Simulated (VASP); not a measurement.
# EuF2: phonons from a supercell, part 4 of 4

Aim: the phonon dispersion and thermal properties of EuF2. The start is a cell from a database of measured crystal structures.

VASP 6.6.1; PBEsol, 4f electrons in the core; plane waves and PAW (Eu_2, F).

Still holding for the runs below: The data set Eu_2 holds the 4f electrons frozen in the core, so no f bands or f moments appear.

So far. Step 3 (Relax the host again, on a new basis): The start already met the threshold, so nothing moved. Step 4 (Tight relaxation): The run ended after 3 ionic steps, 0.001 eV below its first step, once forces and stress met EDIFFG = -0.002.

The database entry behind the starting cell differs from later determinations by our own check (about 0.8 % short), so it need not match the best structure at ambient conditions.

## 6. Force constants in the supercell

System of this step: EuF2. The structure is cubic, space group Fm-3m (No. 225). Conventional cell: a = 5.463 Å, b = 5.463 Å, c = 5.463 Å, α = 90.00°, β = 90.00°, γ = 90.00°. Nearest to Eu lie 8 F at 2.37 Å. F has 4 Eu at 2.37 Å nearest. Farther neighbours and most contacts between anions are not listed.

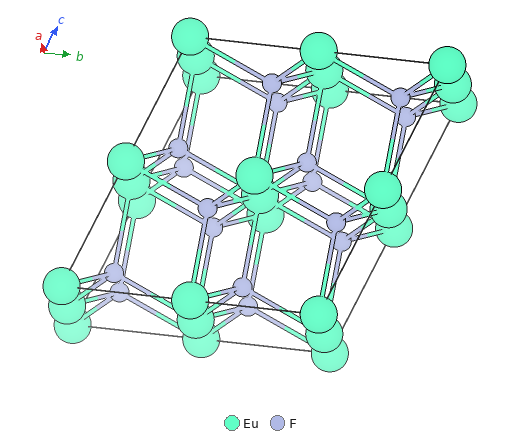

The cell of this step (europium green, fluorine light blue). Some periodic images of atoms are drawn too.

Each independent atom is moved by 0.015 Å both ways; the forces give the force constants out to half the supercell.

INCAR

```
SYSTEM = EuF2
PREC = Accurate
ENCUT = 480
EDIFF = 1E-07
NELM = 120
ISMEAR = 0
SIGMA = 0.05
LREAL = .FALSE.
ALGO = Fast
GGA = PS
NBANDS = 112
LWAVE = .FALSE.
LCHARG = .FALSE.
KPAR = 4
IBRION = 6
NSW = 1
NFREE = 2
POTIM = 0.015
ISIF = 0
ADDGRID = .TRUE.
```

POSCAR

```
EuF2
1.0
    0.0000000000      5.4626551718      5.4626551718
    5.4626551718      0.0000000000      5.4626551718
    5.4626551718      5.4626551718      0.0000000000
Eu F
8 16
Direct
    0.0000000000      0.0000000000      0.0000000000
    0.0000000000      0.0000000000      0.5000000000
    0.0000000000      0.5000000000      0.0000000000
    0.0000000000      0.5000000000      0.5000000000
    0.5000000000      0.0000000000      0.0000000000
    0.5000000000      0.0000000000      0.5000000000
    0.5000000000      0.5000000000      0.0000000000
    0.5000000000      0.5000000000      0.5000000000
    0.3750000000      0.3750000000      0.3750000000
    0.3750000000      0.3750000000      0.8750000000
    0.3750000000      0.8750000000      0.3750000000
    0.3750000000      0.8750000000      0.8750000000
    0.8750000000      0.3750000000      0.3750000000
    0.8750000000      0.3750000000      0.8750000000
    0.8750000000      0.8750000000      0.3750000000
    0.8750000000      0.8750000000      0.8750000000
    0.1250000000      0.1250000000      0.1250000000
    0.1250000000      0.1250000000      0.6250000000
    0.1250000000      0.6250000000      0.1250000000
    0.1250000000      0.6250000000      0.6250000000
    0.6250000000      0.1250000000      0.1250000000
    0.6250000000      0.1250000000      0.6250000000
    0.6250000000      0.6250000000      0.1250000000
    0.6250000000      0.6250000000      0.6250000000
```

KPOINTS

```
Automatic mesh
0
Gamma
3 3 3
0 0 0
```

Potentials, in the order of the species: Eu_2 and F (PBE family, release 64).

Started as:

```bash
mpirun -np 4 vasp_std
```

What it wrote:

```text
[banner, memory and clock lines left out]
running    4 mpi-ranks, on    1 nodes
 distrk:  each k-point on    1 cores,    4 groups
 distr:  one band on    1 cores,    1 groups

 POSCAR found type information on POSCAR EuF
 POSCAR found :  2 types and      24 ions
|                                                                             |
|               ----> ADVICE to this user running VASP <----                  |
|                                                                             |
|     You have a (more or less) 'large supercell' and for larger cells it     |
|     might be more efficient to use real-space projection operators.         |
|     Therefore, try LREAL= Auto in the INCAR file.                           |
|     Mind: For very accurate calculation, you might also keep the            |
|     reciprocal projection scheme (i.e. LREAL=.FALSE.).                      |
|                                                                             |

 [... a notice as in an earlier step ...]

 LDA part: xc-table for (Slater+PW92), standard interpolation
 POSCAR, INCAR and KPOINTS ok, starting setup
 FFT: planning ... GRIDC
 FFT: planning ... GRID_SOFT
 FFT: planning ... GRID
 WAVECAR not read
 entering main loop
       N       E                     dE             d eps       ncg     rms          rms(c)
DAV:   1     0.327766231930E+04    0.32777E+04   -0.61851E+04   936   0.149E+03
DAV:   2     0.627172594766E+03   -0.26505E+04   -0.25487E+04  1216   0.648E+02
DAV:   3    -0.662845092483E+02   -0.69346E+03   -0.65254E+03  1432   0.302E+02
DAV:   4    -0.156686920416E+03   -0.90402E+02   -0.88540E+02  1440   0.117E+02
DAV:   5    -0.162423094993E+03   -0.57362E+01   -0.56995E+01  1440   0.328E+01    0.561E+01
RMM:   6    -0.153874016791E+03    0.85491E+01   -0.31097E+01  1247   0.183E+01    0.382E+01
RMM:   7    -0.154146215097E+03   -0.27220E+00   -0.48193E+00  1208   0.517E+00    0.150E+01
RMM:   8    -0.154099433943E+03    0.46781E-01   -0.11957E+00  1221   0.390E+00    0.209E+00
RMM:   9    -0.154079110901E+03    0.20323E-01   -0.84106E-02  1177   0.975E-01    0.336E-01
RMM:  10    -0.154094651130E+03   -0.15540E-01   -0.61787E-02  1173   0.741E-01    0.674E-01
RMM:  11    -0.154090983385E+03    0.36677E-02   -0.22407E-02  1201   0.487E-01    0.111E-01
RMM:  12    -0.154091058139E+03   -0.74754E-04   -0.12319E-03  1187   0.111E-01    0.137E-01
RMM:  13    -0.154090938933E+03    0.11921E-03   -0.27863E-04  1211   0.518E-02    0.414E-02
RMM:  14    -0.154090937974E+03    0.95853E-06   -0.19100E-04  1221   0.374E-02    0.177E-02
RMM:  15    -0.154090936417E+03    0.15572E-05   -0.12020E-05  1109   0.977E-03    0.109E-02
RMM:  16    -0.154090936303E+03    0.11426E-06   -0.49035E-06  1031   0.768E-03    0.232E-03
RMM:  17    -0.154090936377E+03   -0.74822E-07   -0.11282E-06   766   0.341E-03    0.133E-03
RMM:  18    -0.154090936421E+03   -0.43454E-07   -0.22728E-07   614   0.283E-03
   1 F= -.15409094E+03 E0= -.15409094E+03  d E =-.570620E-13
 Found     2 degrees of freedom:
 Finite differences POTIM= 0.01500 DOF=   2
 bond charge predicted
       N       E                     dE             d eps       ncg     rms          rms(c)
DAV:   1    -0.154087527017E+03    0.34094E-02   -0.26472E-01  1856   0.254E+00    0.265E-01
RMM:   2    -0.154089603368E+03   -0.20764E-02   -0.21156E-02  1787   0.497E-01    0.169E-01
RMM:   3    -0.154089761146E+03   -0.15778E-03   -0.19608E-03  1841   0.139E-01    0.404E-02
RMM:   4    -0.154089774164E+03   -0.13017E-04   -0.16551E-04  1846   0.420E-02    0.115E-02
RMM:   5    -0.154089776713E+03   -0.25490E-05   -0.27827E-05  1796   0.158E-02    0.548E-03
RMM:   6    -0.154089777070E+03   -0.35707E-06   -0.41288E-06  1492   0.629E-03    0.301E-03
RMM:   7    -0.154089777164E+03   -0.94475E-07   -0.14518E-06  1380   0.577E-03    0.152E-03
RMM:   8    -0.154089777198E+03   -0.33688E-07   -0.38188E-07  1050   0.314E-03
   2 F= -.15408978E+03 E0= -.15408978E+03  d E =-.231576E-11
[...]
3 F= -.15408978E+03 E0= -.15408978E+03  d E =-.184163E-14
[...]
4 F= -.15409022E+03 E0= -.15409022E+03  d E =-.268730E-13
 Finite differences progress:
  Degree of freedom:   2/  2
  Displacement:        1/  2
  Total:               3/  4
 bond charge predicted
       N       E                     dE             d eps       ncg     rms          rms(c)
DAV:   1    -0.154074810370E+03    0.15410E-01   -0.54524E+00  1904   0.781E+00    0.370E-01
RMM:   2    -0.154087159841E+03   -0.12349E-01   -0.12720E-01  2203   0.203E+00    0.324E-01
RMM:   3    -0.154090027201E+03   -0.28674E-02   -0.31377E-02  2270   0.599E-01    0.236E-01
RMM:   4    -0.154090199584E+03   -0.17238E-03   -0.45695E-03  2488   0.246E-01    0.616E-02
RMM:   5    -0.154090219572E+03   -0.19987E-04   -0.36531E-04  2465   0.505E-02    0.298E-02
RMM:   6    -0.154090219882E+03   -0.31006E-06   -0.66968E-05  2394   0.226E-02    0.148E-02
RMM:   7    -0.154090220606E+03   -0.72455E-06   -0.11226E-05  2171   0.938E-03    0.373E-03
RMM:   8    -0.154090220766E+03   -0.16016E-06   -0.29733E-06  1809   0.643E-03    0.167E-03
RMM:   9    -0.154090220839E+03   -0.72496E-07   -0.84973E-07  1660   0.455E-03
   5 F= -.15409022E+03 E0= -.15409022E+03  d E =-.356756E-13
 Finite differences progress:
  Degree of freedom:   2/  2
  Displacement:        2/  2
  Total:               4/  4
```

Run time: 12 min. Hardware: 4 MPI ranks of AMD EPYC 7R43, shared host; peak memory 3.5 GiB; 46 min of CPU time.

Parts of OUTCAR (step 6):

```text
   k-points           NKPTS =      4   k-points in BZ     NKDIM =      4   number of bands    NBANDS=    112

   ENCUT  =  480.0 eV  35.28 Ry    5.94 a.u.  13.80 13.80 13.80*2*pi/ulx,y,z

   NELECT =     176.0000    total number of electrons

 E-fermi :  -1.3675

 k-point     1 :       0.0000    0.0000    0.0000
  band No.  band energies     occupation
    ...
     84      -1.7074      2.00000
     85      -1.7058      2.00000
     86      -1.6597      2.00000
     87      -1.6589      2.00000
     88      -1.6583      2.00000
     89       5.9851      0.00000
     90       6.5872      0.00000
     91       6.5943      0.00000
     92       6.6013      0.00000
     93       8.7545      0.00000
    ...

 POSITION                                       TOTAL-FORCE (eV/Angst)
 -----------------------------------------------------------------------------------
      0.00000      0.00000      0.00000         0.002139     -0.002076     -0.002076
      2.73133      2.73133      0.00000         0.002083     -0.002044      0.002044
      2.73133      0.00000      2.73133         0.002083      0.002044     -0.002044
      5.46266      2.73133      2.73133        -0.014393      0.005386      0.005386
      0.00000      2.73133      2.73133         0.002139      0.002076      0.002076
      2.73133      5.46266      2.73133        -0.015033      0.006218     -0.006218
      2.73133      2.73133      5.46266        -0.015033     -0.006218      0.006218
      5.46266      5.46266      5.46266        -0.014393     -0.005386     -0.005386
      4.08199      4.09699      4.09699         0.095738     -0.000000      0.000000
      6.82832      6.82832      4.09699        -0.002506     -0.004490     -0.000009
      6.82832      4.09699      6.82832        -0.002506     -0.000009     -0.004490
      9.55965      6.82832      6.82832         0.002906     -0.000000      0.000000
      4.09699      6.82832      6.82832         0.002856     -0.000000      0.000000
      6.82832      9.55965      6.82832        -0.002506      0.000009      0.004490
      6.82832      6.82832      9.55965        -0.002506      0.004490      0.000009
      9.55965      9.55965      9.55965        -0.002588     -0.000000      0.000000
      1.36566      1.36566      1.36566         0.000731     -0.000000      0.000000
      4.09699      4.09699      1.36566         0.003751     -0.001687      0.000105
      4.09699      1.36566      4.09699         0.003751      0.000105     -0.001687
      6.82832      4.09699      4.09699        -0.018686     -0.000000      0.000000
      1.36566      4.09699      4.09699        -0.019340     -0.000000      0.000000
      4.09699      6.82832      4.09699         0.003751     -0.000105      0.001687
      4.09699      4.09699      6.82832         0.003751      0.001687     -0.000105
      6.82832      6.82832      6.82832        -0.016188     -0.000000      0.000000
 -----------------------------------------------------------------------------------
    total drift:                                0.001085     -0.000000     -0.000000

  FREE ENERGIE OF THE ION-ELECTRON SYSTEM (eV)
  ---------------------------------------------------
  free  energy   TOTEN  =      -154.0902208388 eV

  energy  without entropy=     -154.0902208388  energy(sigma->0) =     -154.09022084

 Eigenvectors and eigenvalues of the dynamical matrix
 ----------------------------------------------------

   1 f  =   12.349310 THz    77.593002 2PiTHz  411.928633 cm-1    51.072618 meV
             X         Y         Z           dx          dy          dz
      0.000000  0.000000  0.000000     0.000000    0.000000    0.000000
      2.731328  2.731328  0.000000    -0.000000   -0.000000    0.000000
      2.731328  0.000000  2.731328     0.000000   -0.000000   -0.000000
      5.462655  2.731328  2.731328    -0.000000    0.000000   -0.000000
      0.000000  2.731328  2.731328    -0.000000    0.000000   -0.000000
[...]
2.731328  2.731328  5.462655     0.000000    0.000000   -0.000000
      5.462655  5.462655  5.462655    -0.000000   -0.000000   -0.000000
      4.096991  4.096991  4.096991     0.000000   -0.000000    0.250000
      6.828319  6.828319  4.096991    -0.000000    0.000000    0.250000
      6.828319  4.096991  6.828319    -0.000000   -0.000000   -0.250000
      9.559647  6.828319  6.828319     0.000000    0.000000   -0.250000
      4.096991  6.828319  6.828319     0.000000    0.000000   -0.250000
      6.828319  9.559647  6.828319    -0.000000   -0.000000   -0.250000
      6.828319  6.828319  9.559647    -0.000000    0.000000    0.250000
      9.559647  9.559647  9.559647     0.000000   -0.000000    0.250000
      1.365664  1.365664  1.365664    -0.000000    0.000000   -0.250000
      4.096991  4.096991  1.365664     0.000000   -0.000000   -0.250000
      4.096991  1.365664  4.096991     0.000000    0.000000    0.250000
      6.828319  4.096991  4.096991    -0.000000   -0.000000    0.250000
      1.365664  4.096991  4.096991    -0.000000   -0.000000    0.250000
      4.096991  6.828319  4.096991     0.000000    0.000000    0.250000
      4.096991  4.096991  6.828319     0.000000   -0.000000   -0.250000
      6.828319  6.828319  6.828319    -0.000000    0.000000   -0.250000

   4 f  =   10.975917 THz    68.963719 2PiTHz  366.117177 cm-1    45.392724 meV
             X         Y         Z           dx          dy          dz
      0.000000  0.000000  0.000000     0.000000    0.000000   -0.000000
      2.731328  2.731328  0.000000     0.000000    0.000000   -0.000000
      2.731328  0.000000  2.731328    -0.000000    0.000000    0.000000
      5.462655  2.731328  2.731328     0.000000   -0.000000   -0.000000
      0.000000  2.731328  2.731328     0.000000    0.000000    0.000000
      2.731328  5.462655  2.731328     0.000000    0.000000   -0.000000
      2.731328  2.731328  5.462655     0.000000    0.000000    0.000000
      5.462655  5.462655  5.462655    -0.000000   -0.000000    0.000000
      4.096991  4.096991  4.096991    -0.158000    0.174953   -0.109051
      6.828319  6.828319  4.096991    -0.174953    0.158000   -0.125971
      6.828319  4.096991  6.828319     0.109051   -0.125971    0.158000
      9.559647  6.828319  6.828319     0.125971   -0.109051    0.174953
      4.096991  6.828319  6.828319    -0.125971    0.109051   -0.174953
      6.828319  9.559647  6.828319    -0.109051    0.125971   -0.158000
      6.828319  6.828319  9.559647     0.174953   -0.158000    0.125971
      9.559647  9.559647  9.559647     0.158000   -0.174953    0.109051
      1.365664  1.365664  1.365664    -0.158000    0.174953   -0.109051
      4.096991  4.096991  1.365664    -0.174953    0.158000   -0.125971
      4.096991  1.365664  4.096991     0.109051   -0.125971    0.158000
      6.828319  4.096991  4.096991     0.125971   -0.109051    0.174953
      1.365664  4.096991  4.096991    -0.125971    0.109051   -0.174953
      4.096991  6.828319  4.096991    -0.109051    0.125971   -0.158000
      4.096991  4.096991  6.828319     0.174953   -0.158000    0.125971
      6.828319  6.828319  6.828319     0.158000   -0.174953    0.109051

   5 f  =   10.975917 THz    68.963719 2PiTHz  366.117177 cm-1    45.392724 meV
             X         Y         Z           dx          dy          dz
      0.000000  0.000000  0.000000     0.000000    0.000000   -0.000000
      2.731328  2.731328  0.000000    -0.000000    0.000000    0.000000
      2.731328  0.000000  2.731328     0.000000   -0.000000   -0.000000
      5.462655  2.731328  2.731328     0.000000    0.000000   -0.000000
      0.000000  2.731328  2.731328     0.000000   -0.000000   -0.000000
      2.731328  5.462655  2.731328     0.000000    0.000000   -0.000000
    [... 1824 further lines ...]
      4.096991  6.828319  4.096991    -0.110988    0.012388    0.000000
      4.096991  4.096991  6.828319    -0.110988    0.012388   -0.000000
      6.828319  6.828319  6.828319    -0.110988    0.012388    0.000000

 ELASTIC MODULI CONTR FROM IONIC RELAXATION (kBar)
 Direction    XX          YY          ZZ          XY          YZ          ZX
 --------------------------------------------------------------------------------
 XX           0.0000      0.0000      0.0000      0.0000      0.0000      0.0000
 YY           0.0000      0.0000      0.0000      0.0000      0.0000      0.0000
 ZZ           0.0000      0.0000      0.0000      0.0000      0.0000      0.0000
 XY           0.0000      0.0000      0.0000      0.0000      0.0000      0.0000
 YZ           0.0000      0.0000      0.0000      0.0000      0.0000      0.0000
 ZX           0.0000      0.0000      0.0000      0.0000      0.0000      0.0000
 --------------------------------------------------------------------------------

[... 1 part as in an earlier step ...]

[... 13 further parts left out ...]
```

CONTCAR:

```
EuF2
   1.00000000000000
     0.0000000000000000    5.4626551717999998    5.4626551717999998
     5.4626551717999998    0.0000000000000000    5.4626551717999998
     5.4626551717999998    5.4626551717999998    0.0000000000000000
  Eu              F
     8    16
Direct
     0.0000000000000000    0.0000000000000000    0.0000000000000000
     0.0000000000000000    0.0000000000000000    0.5000000000000000
     0.0000000000000000    0.5000000000000000    0.0000000000000000
     0.0000000000000000    0.5000000000000000    0.5000000000000000
     0.5000000000000000    0.0000000000000000    0.0000000000000000
     0.5000000000000000    0.0000000000000000    0.5000000000000000
     0.5000000000000000    0.5000000000000000    0.0000000000000000
     0.5000000000000000    0.5000000000000000    0.5000000000000000
     0.3763729587103937    0.3736270412896063    0.3736270412896063
     0.3750000000000000    0.3750000000000000    0.8750000000000000
     0.3750000000000000    0.8750000000000000    0.3750000000000000
     0.3750000000000000    0.8750000000000000    0.8750000000000000
     0.8750000000000000    0.3750000000000000    0.3750000000000000
     0.8750000000000000    0.3750000000000000    0.8750000000000000
     0.8750000000000000    0.8750000000000000    0.3750000000000000
     0.8750000000000000    0.8750000000000000    0.8750000000000000
     0.1250000000000000    0.1250000000000000    0.1250000000000000
     0.1250000000000000    0.1250000000000000    0.6250000000000000
     0.1250000000000000    0.6250000000000000    0.1250000000000000
     0.1250000000000000    0.6250000000000000    0.6250000000000000
     0.6250000000000000    0.1250000000000000    0.1250000000000000
     0.6250000000000000    0.1250000000000000    0.6250000000000000
     0.6250000000000000    0.6250000000000000    0.1250000000000000
     0.6250000000000000    0.6250000000000000    0.6250000000000000
```

The last energy, forces, stress and levels in OUTCAR belong to the last displaced cell, not to the cell of POSCAR.

Numbers from this step:

| Item | Value |
| --- | --- |
| electrons | 176 |
| lowest frequency | 1.67e-6 cm⁻¹ |
| highest frequency | 411.9 cm⁻¹ |
| dynamically stable | yes |
| zero point energy | 44.99 meV/atom |
| heat capacity 300 | 22.00 J/K/mol of atoms |
| entropy 300 | 25.68 J/K/mol of atoms |

With the long-range dipole term. Phonon branches along the path, in cm⁻¹:

```csv
point,branch 1,branch 2,branch 3,branch 4,branch 5,branch 6,branch 7,branch 8,branch 9
Γ,0,0,0,245,245,349,349,349,408
X,109,109,179,196,249,249,328,328,412
W,118,146,146,218,232,295,295,366,373
K,105,137,160,212,256,264,325,337,389
Γ,0,0,0,245,245,349,349,349,408
L,82,82,172,280,280,300,314,314,366
U,105,137,160,212,256,264,325,337,389
W,118,146,146,218,232,295,295,366,373
L,82,82,172,280,280,300,314,314,366
K,105,137,160,212,256,264,325,337,389
jump to U,105,137,160,212,256,264,325,337,389
X,109,109,179,196,249,249,328,328,412
```

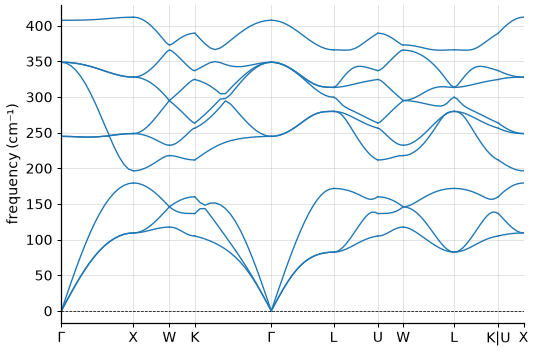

Phonon branches along the path.

The phonon density of states has structure finer than the step of the table below, so its rows give means over 25 cm⁻¹, whole bins alone (the curve runs from -41.2 to 453 cm⁻¹). Peaks (cm⁻¹: height): 107.1: 0.0475, 161.5: 0.0480, 247.9: 0.0692, 314.7: 0.0491, 341.9: 0.0749, 366.6: 0.0399.

Phonon density of states against frequency; means over each step:

```csv
frequency (cm⁻¹),phonon density of states (states/cm⁻¹/cell)
-25,0
0,1.9e-5
25,7.4e-4
50,0.00382
75,0.0182
100,0.0416
125,0.0205
150,0.0257
175,0.00950
200,0.00286
225,0.0150
250,0.0470
275,0.0365
300,0.0243
325,0.0413
350,0.0326
375,0.0250
400,0.0160
425,7.1e-5
```

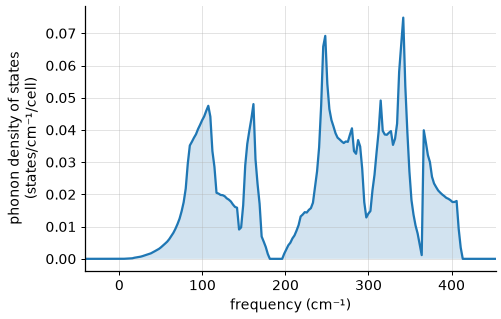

Phonon density of states against frequency.

The heat capacity at constant volume by temperature:

```csv
temperature (K),heat capacity at constant volume (J/K/mol of atoms)
0,0
75,7.54
150,16.1
225,20.1
300,22.0
375,23.0
450,23.6
550,24.0
625,24.2
700,24.4
775,24.5
850,24.5
925,24.6
1000,24.7
```

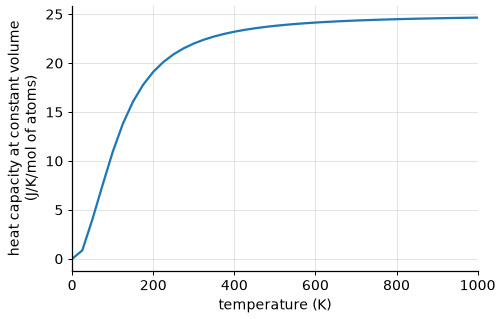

Heat capacity at constant volume against temperature.

The vibrational entropy by temperature:

```csv
temperature (K),vibrational entropy (J/K/mol of atoms)
0,0
100,6.74
200,17.3
300,25.7
400,32.2
500,37.5
600,41.8
700,45.6
800,48.8
900,51.7
1000,54.3
```

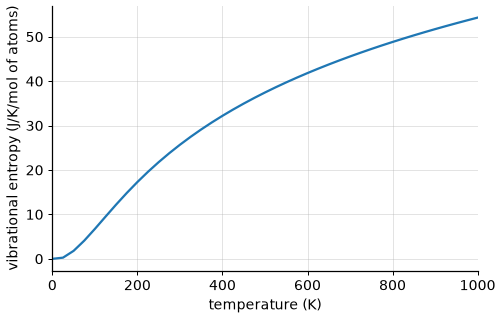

Vibrational entropy, plotted against temperature.

## 7. Outcome

```json
{
  "highest frequency": "412 cm⁻¹",
  "lowest frequency": "1.7e-6 cm⁻¹",
  "zero point energy": "45.0 meV/atom",
  "heat capacity 300": "22.0 J/K/mol of atoms",
  "entropy 300": "25.7 J/K/mol of atoms"
}
```

What this shows: The spectrum reaches 412 cm⁻¹, and its lowest point lies at 0 cm⁻¹. No mode is imaginary, so the structure is a local minimum as far as this supercell can tell. Frequencies between the wave vectors that fit the supercell are interpolated. The relaxed cell's volume lies -16.3 % from the database cell's, so the frequencies belong to that other cell.

[Lines on the potential files, build, host, timing and source positions are cut from VASP's logs without a mark.]

[Logs are printed without paths, hosts, clocks, repeated set-up lines and the standing remarks that a program may print on its own settings, such as how far it seeks lower states.]

[Hosts, paths, dates, database ids (printed as entryN), source tags and the programs' standing remarks are cut or masked in the printed files.]

[Runs that stopped without an error message from VASP are left out.]
